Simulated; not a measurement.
# Optical spectrum of ScGaS3 (model structure), level by level, part 2 of 2

Settings are changed, step by step, from a base run on ScGaS3 (model structure). The structure is a model built here, which may or may not match a known phase. It was built so: All La replaced by Sc and O replaced by S in the Pm-3m structure of LaGaO3.

DFT, PBE, plane-wave PAW, default files, scalar-relativistic, independent-particle optical response without local fields.

So far. Step 5 (Functional r2SCAN): The conductivity's main peak above 1 eV goes from 7.83 to 8.40 eV, the Drude plasma energy along the first axis goes from 2.87 to 2.67 eV and the centre of weight of the strongest loss peak goes from 18.1 to 18.8 eV, at 1.5 times the base run's time.

### 7. Functional revpbe

The geometry of step 3 again, with the functional changed.

This step: DFT, revPBE, plane-wave PAW, default files, scalar-relativistic, independent-particle optical response without local fields.

The input, input.yaml:

```yaml
crystal:
  lattice:
    - [4.6609085572, 0.0, 0.0]
    - [0.0, 4.6609085572, 0.0]
    - [0.0, 0.0, 4.6609085572]
  atoms:
    - { symbol: Ga, position: [0.0, 0.0, 0.0] }
    - { symbol: Sc, position: [0.5, 0.5, 0.5] }
    - { symbol: S, position: [0.5, 0.0, 0.0] }
    - { symbol: S, position: [0.0, 0.0, 0.5] }
    - { symbol: S, position: [0.0, 0.5, 0.0] }
kpoints:
  mp_grid: { grid: [6, 6, 6] }
scf:
  occupations: { method: fermi_dirac, width: 0.1 }
hamiltonian:
  xc: revpbe
  pseudopotentials: { kind: paw }
output:
  optics:
    e_range: [0, 25]
    de: 0.05
    sigma: 0.1
    drude_damping: 0.1
    nscf_kmesh: { grid: [8, 8, 8] }
    bands: auto
```

Total energies of two functionals don't compare.

The run is started by

```sh
$ dft run input.yaml --threads 2 --pin off --max-ram 5120MiB --backend cpu --events-out ev --progress --plain --runs-dir out
```

Numbers of over 12 decimals in the logs are rounded to 6 here.

The program printed:

```text
[...]
Crystal: 5 atoms, lattice volume = 101.254 Å³
Basis set: ecut = 420 eV, 1935 PW (Γ)
Bands: 26, of which v1, the nominal top of the filled ones, is band 21 counted from 1 (20 counted from 0)
[...]
k-points: 20 of 216
[...]
SCF 1 converged in 10 iterations: F = -8641.414736 eV  dr2 = 4.52e-12
[...]
SCF converged after 10 iterations
Free energy (F): -8641.414736 eV
[...]
Fermi energy:    7.712935 eV
[...]
(head of the table of spectra)
# intraband_term = drude
# n_periodic_directions = 3
[...]
# eps1_interband_at_0_completed(xx yy zz) = 35.812608 35.812608 35.812608
# k_sum = mesh_cells
# eps2_relative_error = 0.0019
# drude_weight_relative_error = 0.0065
# eps1_interband_at_0_relative_error = 0.0042
# f_sum_interband_n_eff(xx yy zz) = 27.388296 27.388296 27.388296
# f_sum_interband_n_eff_momentum_only(xx yy zz) = 29.936919 29.936919 29.936919
# fermi_ev = 7.760027
# fermi_mp_grid = 8 8 8
# fermi_mp_shift = 0 0 0
# occupation_method = fermi_dirac
# smearing_width_ev = 1e-1
# drude_damping_ev = 1e-1
[...]
# drude_plasma_energy_ev(xx yy zz) = 2.796837 2.796837 2.796837
# f_sum_intraband_n_eff(xx yy zz) = 0.574423 0.574423 0.574423
# f_sum_n_eff(xx yy zz) = 27.962718 27.962718 27.962718 of n_electrons = 42.000000
```

Run time: 75 s. Hardware: 2 threads of Arm Neoverse V2, shared host; peak memory 1.5 GiB.

Read-outs, printed or worked out from the files:

* main peak of the optical conductivity above 1 eV, first axis: 7.846 eV
* centre of weight of the strongest loss peak in the window: 18.09 eV
* Drude plasma energy, first axis: 2.797 eV
* spectra valid up to: 39.50 eV
* program's estimate of the k-sum error in Im epsilon: 0.19 %
* electrons in the f-sum: 27.96

The Im ε has structure finer than the step of the table below, so its rows give means over 2 eV, whole bins alone (the curve runs from 0.3 to 25 eV). Peaks (eV: height): base run 1.1: 19.4, 1.6: 19.0, 4.8: 9.68, 7.8: 8.21; functional revpbe 1.1: 19.0, 1.6: 18.6, 4.9: 9.49, 7.8: 8.46.

The runs together. The Im ε by photon energy; means over each step:

| photon energy (eV) | base run | functional revpbe |
| --- | --- | --- |
| 2 | 13.1 | 12.8 |
| 4 | 7.21 | 6.93 |
| 6 | 6.08 | 6.14 |
| 8 | 5.76 | 5.85 |
| 10 | 2.87 | 2.90 |
| 12 | 1.50 | 1.52 |
| 14 | 0.862 | 0.869 |
| 16 | 0.429 | 0.432 |
| 18 | 0.263 | 0.265 |
| 20 | 0.175 | 0.176 |
| 22 | 0.133 | 0.133 |
| 24 | 0.109 | 0.108 |

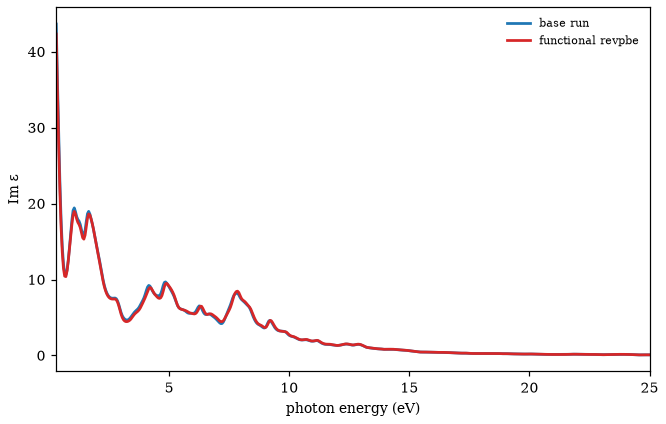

Im ε against photon energy.

The conductivity's main peak above 1 eV hardly moves (7.831 to 7.846 eV), the Drude plasma energy along the first axis goes from 2.87 to 2.80 eV and the centre of weight of the strongest loss peak stays at 18.1 eV, at about the same cost.

### 8. Cost and result

Times are for 2 threads of Arm Neoverse V2, shared host. The series side by side:

| no. | run | Drude plasma energy, first axis (eV) | time | memory (GiB) |
| --- | --- | --- | --- | --- |
| 1 | spectrum | 2.870 | 74 s | 1.5 |
| 2 | all-electron LAPW (k not converged) | 2.599 | 2.5 min | 0.84 |
| 3 | functional r2SCAN | 2.668 | 1.9 min | 1.8 |
| 4 | functional PBEsol | 2.992 | 74 s | 1.5 |
| 5 | functional revpbe | 2.797 | 75 s | 1.5 |

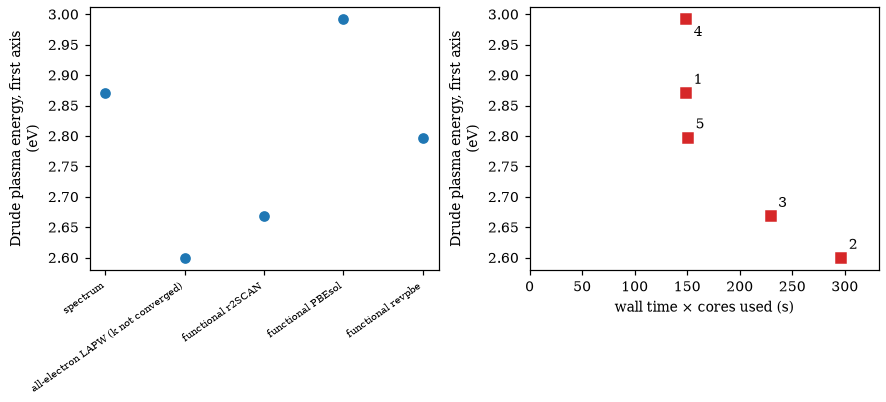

The series as plots; the last panel sets the first result against cost, with the runs numbered as in the table.

### 9. What came out

```json
{"main peak of the optical conductivity above 1 eV, first axis": "7.83 eV", "Drude plasma energy, first axis": "2.87 eV", "centre of weight of the strongest loss peak in the window, first axis": "18.1 eV"}
```

The Drude plasma energy along the first axis moves most in “all-electron LAPW” (-9 %, partly through the sum over k), “functional r2SCAN” (-7 %) and “functional PBEsol” (+4 %). Along x the bare Drude plasma energy is 2.9 eV; Re ε first rises through zero at 0.64 eV, far lower, because interband transitions screen the carriers. Im ε is 11 there, so the loss peak at that energy is weak. Across the runs of step 8 the Drude plasma energy, first axis runs from 2.60 eV (all-electron LAPW (k not converged)) to 2.99 eV (functional PBEsol), while the wall time spans a factor of 2.0. In the base run ε includes the program's bounded estimate of what the bands above those summed add. The carriers' damping of 0.1 eV is typed, not computed; at 0.8 eV the carriers give 13 % of Im ε along the first axis; the rest comes from the sum over bands, which at low energy also holds close bands and the noise of the mesh. The cell grew by 15 % in the relaxation, which can come from the guessed start or, where layers or molecules are weakly bound, from the missing dispersion term; a larger cell lowers ε. The Fermi-Dirac width of 0.1 eV acts as an electron temperature of 1200 K in the carriers' term.

[Logs are printed without paths, hosts, clocks, repeated set-up lines and the standing remarks that a program may print on its own settings, such as how far it seeks lower states.]

[Hosts, paths, dates, database ids (printed as entryN), source tags and the programs' standing remarks are cut or masked in the printed files.]
